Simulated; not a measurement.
## Collinear magnetic orders of HoAg

Aim: find out whether HoAg carries moments, and which collinear order costs least.

Program: an electronic-structure code. Level of theory: PBE with U = 3.6 eV on Ho f; plane-wave spin-polarised DFT, collinear, default PAW files, self-consistent single point. Results are calculated unless marked as measured.

In doubt: a part-filled 4f shell, where there is one, can sit in one of many states, so energies may not be the lowest and differences between runs may mislead.

## Step 1: Set-up

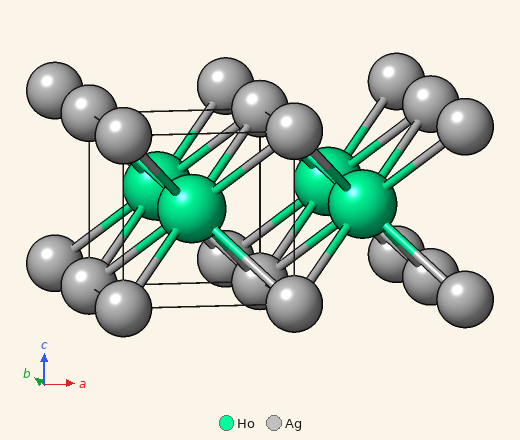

The cell as given, slightly off an axis (holmium green, silver light grey). 2×2×1 cells are drawn. Some periodic images of atoms are drawn too.

## Step 2: Order 1, typed as ferro +

The first start has every moment pointing the same way.

input.yaml

```yaml
crystal:
  lattice:
    - [3.6, 0.0, 0.0]
    - [0.0, 3.6, 0.0]
    - [0.0, 0.0, 3.6]
  atoms:
    - { symbol: Ho, position: [0.5, 0.5, 0.5], spin: 4.0 }
    - { symbol: Ag, position: [0.0, 0.0, 0.0] }
magnetization:
  spin_polarized: true
kpoints:
  mp_grid: { grid: [10, 10, 10] }
hamiltonian:
  xc: pbe
  hubbard: { sites: [{ species: Ho, l: f, u_eff: 3.6 }] }
scf:
  occupations: { method: fermi_dirac, width: 0.1 }
  lower_state_search: "off"
checkpoint:
  write: ground.run
  compress: false
  write_wavefunctions: false
  write_every: 100000
```

Started as:

```sh
$ dft run input.yaml --threads 2 --pin off --max-ram 5120MiB --backend cpu --events-out ev --progress --plain --runs-dir out
```

Numbers of over 12 decimals in the logs are rounded to 6 here.

What it wrote:

```text
Ho: projections on atomic orbitals take those of the free atom [Kr 4d10] 4f11 5s2 5p6 5d0 6s2, of charge +0.00 (hamiltonian.pseudopotentials.projection_atoms); the dataset's partial waves leave at most 4.5e-4 of an orbital's norm unspanned inside its sphere
Ag: projections on atomic orbitals take those of the free atom [Ar 3d10] 4s2 4p6 4d10 5s1, of charge +0.00 (hamiltonian.pseudopotentials.projection_atoms); the dataset's partial waves leave at most 1.2e-5 of an orbital's norm unspanned inside its sphere
Engine: dft, x86_64-unknown-linux-gnu
Pseudopotentials: kind: paw
Pseudopotential: Ho, paw, valence charge 21, recommended cutoff 420 eV (normal), Ho.paw
Pseudopotential: Ag, paw, valence charge 19, recommended cutoff 420 eV (normal), Ag.paw
Functional definition: PBE
  parameter kappa = 0.804
  parameter beta = 0.066725
  exchange = pbe_x(kappa = kappa, mu = beta*pi^2/3)
  correlation = pbe_c(beta = beta)
Crystal: 2 atoms, lattice volume = 46.656 Å³
Basis set: ecut = 420 eV, 925 PW (Γ)
Bands: 27, of which v1, the nominal top of the filled ones, is band 20 counted from 1 (19 counted from 0)
Symmetry: 48 space group operations
Space group: Pm-3m (ITA 221), of the structure as read, at distance tolerance 3.6e-5 Å
Magnetic group: BNS 221.92 (UNI 1594), of the structure as read, at distance tolerance 3.6e-5 Å
k-points: 56 of 1000
Non-local potential: Ho, projectors of the file, l = 0: 3, l = 1: 2, l = 2: 2, l = 3: 3
Non-local potential: Ag, projectors of the file, l = 0: 3, l = 1: 2, l = 2: 2, l = 3: 1
PAW form: soft (Blöchl's): semilocal exchange-correlation on the pseudo side does not see the compensation charge
PAW one-centre angular grid: Ho, 590 points (default); XC on 64 Gauss nodes
PAW one-centre angular grid: Ag, 590 points (default); XC on 64 Gauss nodes
Initial density: superposition of atomic densities (chi_scale 0.1, normalization cell)
Starting moments: Σ|m| = 4 μB on 1 of 2 sites
Initial wavefunctions: pseudopotential atomic-orbital guess
Functional: x = pbe(κ = 0.804, μ = 0.219515), c = pbe(β = 0.066725)
SCF iter   1: F=—  HF=-18906.977754 eV  |F-HF|=—  |Δ(HF+E_count)|=         —  Δρ=1.14e-1 (↑8.89e-2 ↓1.14e-1)  dr2=3.23e0  dr2_m=3.77e0  M=3.907 μB ∫|m|=3.941 μB  β_m=1.00  ethr=3.10e-3  ⟨swp⟩=5.1  Hψ=13095  notcnv=0
preconditioner: auto → Kerker (q_TF=auto, 2.659 Å⁻¹)  [metal: Δε(μ)=0.002 eV  Ē_g=9.605 eV  σ=0.100 eV  W_gap=0.01  n_scr=18 (ndim 8)  ℏωp=29.8 eV  f_vac=0.000  D(μ)=16.46/eV (n_scr^D=388)]
spin=Collinear: Kerker preconditioning applied to the charge; magnetization (m = ρ↑ − ρ↓) channel mixes plain (no charge-response kernel on spin).
SCF iter   2: F=—  HF=-18905.948512 eV  |F-HF|=—  |Δ(HF+E_count)|=    1.03e0  Δρ=6.08e-2 (↑1.97e-2 ↓6.08e-2)  dr2=2.27e0  dr2_m=3.88e-1  M=3.219 μB ∫|m|=3.248 μB  β_m=0.30  ethr=3.10e-3  ⟨swp⟩=2.1  Hψ=6506  notcnv=0
SCF iter   3: F=—  HF=-18907.138365 eV  |F-HF|=—  |Δ(HF+E_count)|=    1.19e0  Δρ=1.82e-1 (↑1.68e-2 ↓1.82e-1)  dr2=1.37e1  dr2_m=3.33e0  M=4.847 μB ∫|m|=4.852 μB  β_m=1.00  ethr=3.10e-3  ⟨swp⟩=3.1  Hψ=5909  notcnv=0  defer=1
SCF iter   4: F=—  HF=-18905.827097 eV  |F-HF|=—  |Δ(HF+E_count)|=    1.31e0  Δρ=7.89e-2 (↑7.89e-2 ↓2.93e-2)  dr2=1.28e0  dr2_m=1.15e0  M=3.985 μB ∫|m|=3.995 μB  β_m=0.30  ethr=3.10e-3  ⟨swp⟩=2.4  Hψ=6599  notcnv=0
SCF iter   5: F=—  HF=-18907.978291 eV  |F-HF|=—  |Δ(HF+E_count)|=    2.15e0  Δρ=1.38e-1 (↑5.46e-2 ↓1.38e-1)  dr2=2.75e0  dr2_m=3.93e0  M=3.155 μB ∫|m|=3.187 μB  β_m=0.30  ethr=3.10e-3  ⟨swp⟩=2.3  Hψ=5946  notcnv=0
SCF iter   6: F=—  HF=-18909.091857 eV  |F-HF|=—  |Δ(HF+E_count)|=    1.11e0  Δρ=1.03e-1 (↑3.03e-2 ↓1.03e-1)  dr2=2.13e0  dr2_m=1.87e0  M=3.140 μB ∫|m|=3.168 μB  β_m=0.30  ethr=3.10e-3  ⟨swp⟩=2.4  Hψ=5197  notcnv=0
SCF iter   7: F=—  HF=-18909.633548 eV  |F-HF|=—  |Δ(HF+E_count)|=   5.42e-1  Δρ=7.72e-2 (↑1.51e-2 ↓7.72e-2)  dr2=1.63e0  dr2_m=8.85e-1  M=3.127 μB ∫|m|=3.155 μB  β_m=0.30  ethr=3.10e-3  ⟨swp⟩=2.3  Hψ=3991  notcnv=0
SCF iter   8: F=—  HF=-18909.942323 eV  |F-HF|=—  |Δ(HF+E_count)|=   3.09e-1  Δρ=6.15e-2 (↑5.29e-3 ↓6.15e-2)  dr2=1.51e0  dr2_m=4.12e-1  M=3.114 μB ∫|m|=3.139 μB  β_m=0.30  ethr=3.10e-3  ⟨swp⟩=1.1  Hψ=3265  notcnv=0
Mixer restart at iter 8: flushing history
spin-set hold released at iteration 8 (site moments contracting): the magnetisation degrees of freedom join the quasi-Newton model from the next iteration; the mixer history was flushed
SCF iter   9: F=—  HF=-18909.929755 eV  |F-HF|=—  |Δ(HF+E_count)|=   1.26e-2  Δρ=3.28e-2 (↑1.03e-2 ↓3.28e-2)  dr2=6.43e-1  dr2_m=5.97e-2  M=3.581 μB ∫|m|=3.594 μB  β_m=0.24  ethr=3.10e-3  ⟨swp⟩=3.8  Hψ=6067  notcnv=0  defer=39
[...]
SCF iter  13: F=—  HF=-18909.889008 eV  |F-HF|=—  |Δ(HF+E_count)|=   2.55e-3  Δρ=1.19e-2 (↑1.48e-3 ↓1.19e-2)  dr2=4.63e-2  dr2_m=1.50e-2  M=3.317 μB ∫|m|=3.336 μB  β_m=0.23  ethr=6.53e-5  ⟨swp⟩=1.5  Hψ=3701  notcnv=0  defer=80
SCF iter  14: F=—  HF=-18909.892467 eV  |F-HF|=—  |Δ(HF+E_count)|=   3.46e-3  Δρ=4.88e-3 (↑8.20e-4 ↓4.88e-3)  dr2=8.72e-3  dr2_m=2.12e-3  M=3.303 μB ∫|m|=3.322 μB  β_m=0.24  ethr=6.53e-5  ⟨swp⟩=2.0  Hψ=5102  notcnv=0  defer=80
SCF iter  15: F=—  HF=-18909.892582 eV  |F-HF|=—  |Δ(HF+E_count)|=   1.15e-4  Δρ=4.47e-4 (↑4.22e-4 ↓4.47e-4)  dr2=1.63e-4  dr2_m=5.93e-5  M=3.286 μB ∫|m|=3.306 μB  β_m=0.62  ethr=2.18e-5  ⟨swp⟩=2.0  Hψ=5080  notcnv=0  defer=80
SCF iter  16: F=—  HF=-18909.892627 eV  |F-HF|=—  |Δ(HF+E_count)|=   4.51e-5  Δρ=1.74e-3 (↑2.09e-4 ↓1.74e-3)  dr2=1.27e-3  dr2_m=3.73e-4  M=3.279 μB ∫|m|=3.299 μB  β_m=0.62  ethr=4.08e-7  ⟨swp⟩=2.0  Hψ=5071  notcnv=0  defer=80
SCF iter  17: F=—  HF=-18909.892577 eV  |F-HF|=—  |Δ(HF+E_count)|=   5.03e-5  Δρ=4.37e-4 (↑6.65e-5 ↓4.37e-4)  dr2=1.18e-4  dr2_m=1.91e-5  M=3.283 μB ∫|m|=3.303 μB  β_m=0.51  ethr=4.08e-7  ⟨swp⟩=2.0  Hψ=4769  notcnv=0  defer=80
SCF iter  18: F=—  HF=-18909.892569 eV  |F-HF|=—  |Δ(HF+E_count)|=   8.12e-6  Δρ=2.59e-5 (↑1.38e-5 ↓2.59e-5)  dr2=9.59e-7  dr2_m=4.22e-8  M=3.286 μB ∫|m|=3.305 μB  β_m=0.55  ethr=2.96e-7  ⟨swp⟩=1.1  Hψ=3459  notcnv=0  defer=78
SCF iter  19: F=—  HF=-18909.892569 eV  |F-HF|=—  |Δ(HF+E_count)|=   7.18e-7  Δρ=6.17e-5 (↑1.06e-5 ↓6.17e-5)  dr2=2.04e-6  dr2_m=3.39e-7  M=3.286 μB ∫|m|=3.305 μB  β_m=0.55  ethr=2.40e-9  ⟨swp⟩=2.0  Hψ=4945  notcnv=0  defer=78
iter 20 met the thresholds in force, and the SCF goes on: an eigenvalue changes by 0.89 meV, over its tolerance of 0.50 meV (output.eigenvalues, Limitations)
SCF iter  20: F=-18909.892569 eV  HF=-18909.892569 eV  |F-HF|=7.63e-9  |Δ(HF+E_count)|=   2.68e-8  Δρ=8.53e-6 (↑2.37e-6 ↓8.53e-6)  dr2=3.74e-8  dr2_m=6.95e-9  M=3.286 μB ∫|m|=3.305 μB  β_m=0.77  ethr=2.50e-10  ⟨swp⟩=2.6  Hψ=9456  notcnv=0
SCF iter  21: F=-18909.892569 eV  HF=-18909.892569 eV  |F-HF|=2.62e-10  |Δ(HF+E_count)|=   8.91e-9  Δρ=6.52e-7 (↑6.13e-7 ↓6.52e-7)  dr2=3.15e-10  dr2_m=4.83e-11  M=3.286 μB ∫|m|=3.305 μB  ethr=9.35e-11  ⟨swp⟩=1.6  Hψ=8614  notcnv=0
SCF 1 converged in 21 iterations: F = -18909.892569 eV  dr2 = 3.15e-10
  greatest PAW one-centre occupation: 1.002 electrons in one spin orbital (limit 2), on the Ho atom at site 0 (counted from 0), in its partial waves of l = 0
SCF converged after 21 iterations
an eigenvalue changed by more than its tolerance at an iteration that met the thresholds in force, so the SCF went on 1 time: the last check found none over its tolerance
Magnetization: 3.2858 μB (21.6429 up, 18.3571 down)
Absolute magnetization: 3.2995 μB (∫|ρ↑−ρ↓|, with the PAW one-centre terms)
Spin contamination: 0.0431 ħ² per cell (⟨S²⟩ above its minimum at these occupations)
Per-site moments (μB) at R_I (Å): [(3.239531, 1.286048), (0.000820527, 1.286048)]
Free energy (F): -18909.892569 eV
Harris-Foulkes:  -18909.892569 eV  (|F-HF|=2.62e-10)
Internal energy: -18909.785454 eV  (E = F + TS)
E sigma→0 (E₀):  -18909.839012 eV
Entropy (-TS):   -0.107115 eV (-53.557 meV/atom)
Fermi energy:    14.876158 eV
--- Per-component energies (eV) ---
  E_band       = -226.411244
  E_kinetic    = 893.299847
  E_local      = -6079.951869  (includes V_loc(G=0)·N_el)
  E_nonlocal   = 727.771130
  E_hartree    = 2674.613650
  E_xc         = -377.236284
  E_vxc        = -455.345031  (∫ρ·V_xc dr)
  E_hubbard    = 0.415438  (on-site DFT+U / exact-exchange correction)
  E_vhub       = -18.544710  (the Hubbard potential's part of the band-sum identity)
  E_paw        = -10917.926303  (= ΣΔE_a)
  E_vpaw       = -642.868719  (= ΣTr[D̂ρ^β])
  E_aug_tail   = 0.000348  (compensation charges beyond the density's cutoff)
  E_ewald      = -5830.771411
  E_smearing   = -0.107115  (= −TS)
  E_closure    = 0.000000  (closes the sum)
  Σ components = -18909.892569   (vs F -18909.892569, Δ=0.00e0)
Occupation matrices written to <dir>
```

Run time: 14 s. Hardware: 2 threads of Intel Xeon Platinum 8375C at 2.90GHz (Ice Lake), shared host; peak memory 0.47 GiB; 23 s of CPU time.

Site moment by atom:

```tsv
atom	site moment (μB)
Ho1	3.24
Ag2	0.00
```

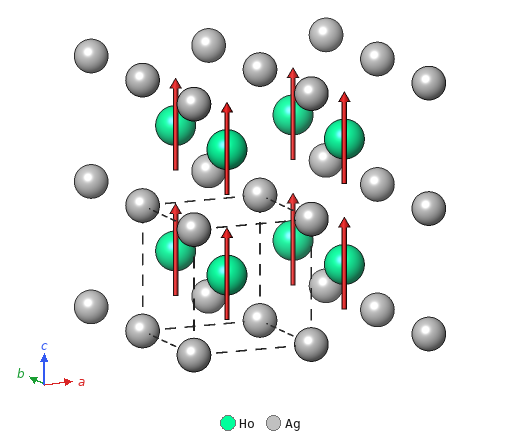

Site moment as arrows, the longest 3.24 μB. Up and down stand for the sign. Arrows give size and sign along the axis of quantisation, drawn up and down the page. 2×2×2 cells are drawn. Some periodic images of atoms are drawn too.

The run ends ferromagnetic, with moments up to 3.24 μB.

## Step 3: Order 2, typed as antiferro q=(1/2,1/2,1/2) +−

Wavevectors q are in fractions of the reciprocal vectors of the first cell as typed.

Opposed moments come next; the k mesh has the same density, so that energies compare.

This order needs a doubled cell of 4 atoms.

input.yaml, the sections that differ from step 2:

```yaml
crystal:
  lattice:
    - [7.2, 0.0, 0.0]
    - [3.6, 3.6, 0.0]
    - [3.6, 0.0, 3.6]
  atoms:
    - { symbol: Ho, position: [0.75, 0.5, 0.5], spin: 4.0 }
    - { symbol: Ho, position: [0.25, 0.5, 0.5], spin: -4.0 }
    - { symbol: Ag, position: [0.0, 0.0, 0.0] }
    - { symbol: Ag, position: [0.5, 0.0, 0.0] }
kpoints:
  mp_grid: { grid: [5, 10, 10] }
output:
  write_density: true
  write_potential: true
  elf: true
  volumetric_format: npy
# magnetization, hamiltonian, scf, checkpoint: as in step 2
```

What it wrote:

```text
[...]
Crystal: 4 atoms, lattice volume = 93.312 Å³
Basis set: ecut = 420 eV, 1837 PW (Γ)
Bands: 53, of which v1, the nominal top of the filled ones, is band 40 counted from 1 (39 counted from 0)
Symmetry: 48 space group operations
[...]
k-points: 28 of 500
[...]
Starting moments: Σ|m| = 8 μB on 2 of 4 sites
Starting magnetic order: antiferromagnet; a translation exchanges its spin sublattices: spin-degenerate at every k-point
[...]
SCF iter   1: F=—  HF=-37814.003594 eV  |F-HF|=—  |Δ(HF+E_count)|=         —  Δρ=1.01e-1 (↑1.01e-1 ↓1.01e-1)  dr2=6.50e0  dr2_m=7.43e0  M=0.000 μB ∫|m|=7.582 μB  β_m=1.00  ethr=3.10e-3  ⟨swp⟩=5.6  Hψ=5934  notcnv=0  defer=5
[...]
SCF iter  21: F=-37819.791299 eV  HF=-37819.791299 eV  |F-HF|=2.82e-8  |Δ(HF+E_count)|=   1.09e-7  Δρ=4.48e-6 (↑4.48e-6 ↓4.48e-6)  dr2=3.23e-8  dr2_m=7.56e-9  M=0.000 μB ∫|m|=6.587 μB  ethr=1.25e-10  ⟨swp⟩=9.8  Hψ=6490  notcnv=0
SCF 1 converged in 21 iterations: F = -37819.791299 eV  dr2 = 3.23e-8
[...]
SCF converged after 21 iterations
Magnetization: 0.0000 μB (40.0000 up, 40.0000 down)
Absolute magnetization: 6.5737 μB (∫|ρ↑−ρ↓|, with the PAW one-centre terms)
[...]
Per-site moments (μB) at R_I (Å): [(3.246350, 1.286048), (-3.246350, 1.286048), (-2.1923003910236763e-16, 1.286048), (1.8324479948743023e-16, 1.286048)]
Free energy (F): -37819.791299 eV
[...]
Internal energy: -37819.579312 eV  (E = F + TS)
E sigma→0 (E₀):  -37819.685305 eV
Entropy (-TS):   -0.211987 eV (-52.997 meV/atom)
Fermi energy:    14.868344 eV
[...]
--- Band table (eV; the first three rows and the last of 56) ---
  k-point 0 ↑: bands = [... 36 lower, 13.9732, 13.9732, 14.5541, 14.5541, 14.5541, 16.4553, 16.4553, 17.5176, ... 9 higher]
  k-point 1 ↑: bands = [... 36 lower, 14.1087, 14.1087, 14.5486, 14.5598, 14.5598, 16.4169, 16.4281, 18.0314, ... 9 higher]
  k-point 2 ↑: bands = [... 36 lower, 14.4722, 14.4722, 14.5354, 14.5893, 14.5893, 16.0702, 16.3542, 18.8116, ... 9 higher]
  k-point 27 ↓: bands = [... 36 lower, 14.5530, 14.5614, 14.5632, 15.5641, 15.6675, 15.8323, 16.3403, 17.6904, ... 9 higher]
Occupation matrices written to <dir>
```

The job ended after 15 s (2 threads; peak memory 0.63 GiB; 27 s of CPU time).

Site moment by atom:

```tsv
atom	site moment (μB)
Ho1	3.25
Ho2	-3.25
Ag3	0.00
Ag4	0.00
```

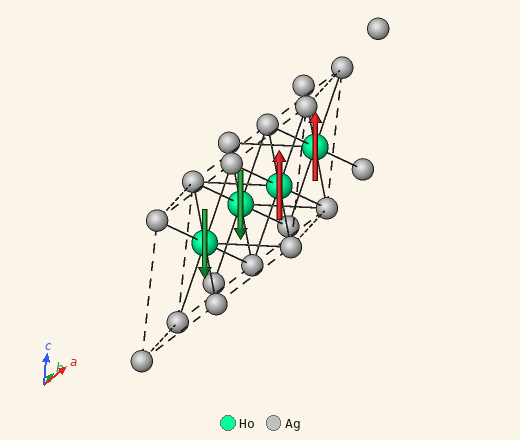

Site moment as arrows, the longest 3.25 μB. Up and down stand for the sign. Arrows give size and sign along the axis of quantisation, drawn up and down the page. The two directions have two colours. Bonds to atoms that aren't drawn are left out. 1×2×1 cells are drawn. Some periodic images of atoms are drawn too.

The run ends antiferromagnetic, with moments up to 3.25 μB, 1.54 meV an atom below the first run in free energy.

(Continued in part 2 of 2.)

[Logs and program files are shortened in this print: banners, set-up blocks, solver, clock and traceback lines can be left out without a mark of their own.]

[Logs are printed without paths, hosts, clocks, repeated set-up lines and the standing remarks that a program may print on its own settings, such as how far it seeks lower states.]

[Hosts, paths, dates, database ids (printed as entryN), source tags and the programs' standing remarks are cut or masked in the printed files.]

[Where a cell is said to come from a database of computed structures, the database is the Materials Project.]
